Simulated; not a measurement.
# Formation energy and levels of the vacancy V_Si in ThSiO4 (I4_1/amd), part 3 of 3

Charge states of V_Si in ThSiO4 (I4_1/amd), set against the band edges. Model: a cell of 48 host atoms with 1 Si taken out.

Place-levels on PBEsol runs: charge-transition levels and formation energies with image-charge correction and potential alignment at the atomic sites.

So far. Step 3 (place-levels, PBEsol): Under PBEsol the gap is 4.98 eV, (0/−1) 0.16, (−1/−2) 0.60, (−2/−3) 1.05, (−3/−4) 1.14 eV.

## 4. place-levels, r2SCAN

Level of this step: place-levels on r2SCAN runs: charge-transition levels and formation energies with image-charge correction and potential alignment at the atomic sites.

r2SCAN on the same structure is run to see how far the result rests on the functional, though not on the errors that semilocal functionals share.

Input file qm4.r2scan/input.yaml:

```yaml
crystal:
  checkpoint: "../qm4.relax.run"
  host: checkpoint
total_charge: -4
basis:
  ecutwfc: 500
  xc_grid: 2
hamiltonian:
  xc: r2scan
kpoints:
  mp_grid: { grid: [1, 1, 1] }
scf:
  occupations: { method: fermi_dirac, width: 0.01 }
  max_iter: 80
output:
  forces: true
  eigenvalues: true
  charged_corrections:
    epsilon: [3.7, 3.7, 3.93]
    static_epsilon: [13.47, 13.47, 11.97]
    defect_position: [0.5, 0.5, 0.5]
  eigenstates: { localisation: true }
  populations: true
checkpoint:
  write: "../qm4.r2scan.run"
  compress: false
  write_wavefunctions: false
  write_every: 100000
```

Wall time 9.3 s (4 threads of Arm Neoverse V2, shared host); peak memory 1 GiB; 35 s of CPU time.

Input file levels.r2scan.yaml:

```yaml
host:
  run: host.r2scan.run
  levels_from: { run: edges.r2scan.run }
states: [qm4.r2scan.run, qm3_M1.r2scan.run, qm2.r2scan.run, qm2_M2.r2scan.run, qm1_M1.r2scan.run, qm1_M3.r2scan.run, q0.r2scan.run, q0_M2.r2scan.run]
geometry_from:
  qm4.r2scan.run: qm4.relax.run
  qm3_M1.r2scan.run: qm3_M1.relax.run
  qm2.r2scan.run: qm2.relax_smeared.run
  qm2_M2.r2scan.run: qm2_M2.relax.run
  qm1_M1.r2scan.run: qm1_M1.relax.run
  qm1_M3.r2scan.run: qm1_M3.relax.run
  q0.r2scan.run: q0.relax_smeared.run
  q0_M2.r2scan.run: q0_M2.relax.run
  host.r2scan.run: host.relax.run
chemical_potentials:
  Si:
    energy: -639.066011
    dataset: "<sha256 of the dataset>"
```

Command:

```console
$ dft place-levels levels.r2scan.yaml -- --threads 4 --pin off --max-ram 7536MiB
```

Numbers of over 12 decimals in the logs are rounded to 6 here.

The program printed:

```text
(0/-1) 0.072 eV above the valence edge, 5.644 eV under the conduction edge
(-1/-2) 0.959 eV above the valence edge, 4.757 eV under the conduction edge
(-2/-3) 1.346 eV above the valence edge, 4.369 eV under the conduction edge; not on the lower envelope
[...]
formation energy of charge 0: +16.519 eV with the Fermi level at the valence edge
formation energy of charge -1: +16.591 eV with the Fermi level at the valence edge
formation energy of charge -2: +17.550 eV with the Fermi level at the valence edge
formation energy of charge -3: +18.896 eV with the Fermi level at the valence edge
formation energy of charge -4: +20.205 eV with the Fermi level at the valence edge
  edges by r2scan of host.levels_from (edges.r2scan.run), its mesh sampled to repeats of 35.67 Å (the valence edge +0.109 eV and the conduction edge +0.002 eV from those of the host's own run), gap 5.716 eV; the host is sampled to repeats of 9.52 Å
[... the lines on each state left out ...]
```

It took 0.36 s on 4 threads.

Under r2SCAN the gap is 5.72 eV, (0/−1) 0.07, (−1/−2) 0.96, (−2/−3) 1.35, (−3/−4) 1.31 eV; the steps are inverted, so the lowest state changes at (−2/−4) 1.33 eV; the stage before (PBEsol) gave a gap of 4.98 eV and levels within 0.36 eV of these.

## 5. What a wrong or other choice does

The levels are placed again with one choice changed, to see how much they rest on it.

levels.try0.yaml is levels.point.yaml with these lines changed:

```diff
-static_epsilon: [13.47, 13.47, 11.97]
+static_epsilon: [3.7, 3.7, 3.93]
```

Command:

```console
$ dft place-levels levels.try0.yaml -- --threads 4 --pin off --max-ram 7536MiB
```

The program printed:

```text
(0/-1) 0.438 eV above the valence edge, 4.542 eV under the conduction edge
(-1/-2) 1.451 eV above the valence edge, 3.529 eV under the conduction edge
(-2/-3) 2.464 eV above the valence edge, 2.516 eV under the conduction edge
(-3/-4) 3.117 eV above the valence edge, 1.863 eV under the conduction edge
formation energy of charge 0: +15.536 eV with the Fermi level at the valence edge
formation energy of charge -1: +15.974 eV with the Fermi level at the valence edge
formation energy of charge -2: +17.425 eV with the Fermi level at the valence edge
formation energy of charge -3: +19.889 eV with the Fermi level at the valence edge
formation energy of charge -4: +23.006 eV with the Fermi level at the valence edge
vertical -4 to 0: no energy, since no alignment is typed
vertical -3 to 0: no energy, since no alignment is typed
vertical -2 to 0: no energy, since no alignment is typed
vertical -2 to 0: no energy, since no alignment is typed
vertical -1 to 0: no energy, since no alignment is typed
vertical -1 to 0: no energy, since no alignment is typed
[...]
[... the lines on each state left out ...]
```

Run time: 0.63 s. Hardware: 4 threads of Arm Neoverse V2, shared host.

The change: the electronic dielectric constant for relaxed ions.

Levels in eV above the valence top; the changed ones are not the defect's:

|  | gap (eV) | (0/−1) | (−1/−2) | (−2/−3) | (−3/−4) |
| --- | --- | --- | --- | --- | --- |
| changed | 4.98 | 0.44 | 1.45 | 2.46 | 3.12 |
| as set up | 4.98 | 0.16 | 0.60 | 1.05 | 1.14 |

The largest shift is 1.98 eV.

## 6. Side by side

Levels between neighbouring charges, in eV above each run's own valence top:

|  | gap (eV) | (0/−1) | (−1/−2) | (−2/−3) | (−3/−4) | CPU time a state at this stage (restarts are quicker than cold starts) |
| --- | --- | --- | --- | --- | --- | --- |
| PBEsol, zone centre alone | 4.98 | 0.16 | 0.60 | 1.05 | 1.14 | 36 s |
| r2SCAN on PBEsol structures, zone centre alone | 5.72 | 0.07 | 0.96 | 1.35 | 1.31 | 2.2 min |

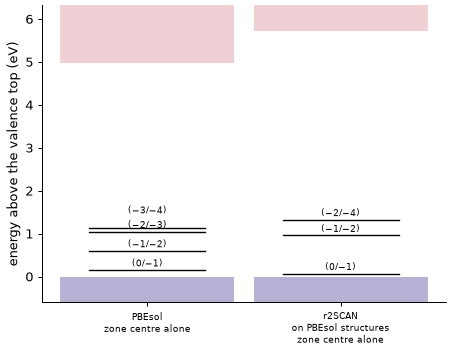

Levels between stable charges at each rung, each against its own band edges (shaded).

## 7. Summary of results

| Property | Result |
| --- | --- |
| gap of the host | 4.98 eV (PBEsol) |
| level (0/minus 1) | 0.16 eV above the valence top |
| level (minus 1/minus 2) | 0.60 eV above the valence top |
| level (minus 2/minus 3) | 1.05 eV above the valence top |
| level (minus 3/minus 4) | 1.14 eV above the valence top |
| lowest of the charges placed, just above the valence top (0.02 eV) | 0 |
| lowest of the charges placed, just below the conduction bottom (0.02 eV) | −4 |
| lowest formation energy at mid-gap of the charges run, elemental references | 8.52 eV |

**Reading.** Of the charges placed (−4, −3, −2, −1 and 0), the lowest changes at 0.16 eV (0/−1), 0.60 eV (−1/−2), 1.05 eV (−2/−3) and 1.14 eV (−3/−4) above the valence top, in a gap of 4.98 eV. (0/−1) and (−1/−2) lie nearer to a band edge than the share of the finite-size correction in them (0.56 and 0.73 eV), and that correction holds for a localised charge alone. Charges above 0 and below −4 were not placed, so these runs say nothing of levels that involve them. States placed: 0 at 2 μB and 0 μB; −1 at 3 μB and 1 μB; −2 at 2 μB and 0 μB; −3 at 1 μB; −4 at 0 μB. Other spin states or structures, where not listed, weren't placed. Corrections reach 2.9 eV, so the cell is small for these charges and their levels are rough. The program doubts the alignment of potentials for at least one state, a sign that the cell is small. What this leaves open: sampling at the zone centre alone can move energies of charged and open-shell states by tenths of an eV or more in cells of this size; PBEsol makes the gap too small and tends to spread out bound carriers; where a gas molecule sets a chemical potential or the host's formation energy, its binding is uncorrected; spin–orbit coupling, which can matter with heavy atoms, is left out.

[Logs are printed without paths, hosts, clocks, repeated set-up lines and the standing remarks that a program may print on its own settings, such as how far it seeks lower states.]

[Hosts, paths, dates, database ids (printed as entryN), source tags and the programs' standing remarks are cut or masked in the printed files.]

[Where a table of states has a column of steps, it counts the stored structures, which are thinned; the runs took as many ionic steps or more.]

[A defect's name tells the site on which it was built; relaxed atoms can leave that site.]

[For some hosts the program warned that the k-mesh of the response run may be too coarse for force constants and the static dielectric constant; such warnings are not shown here.]
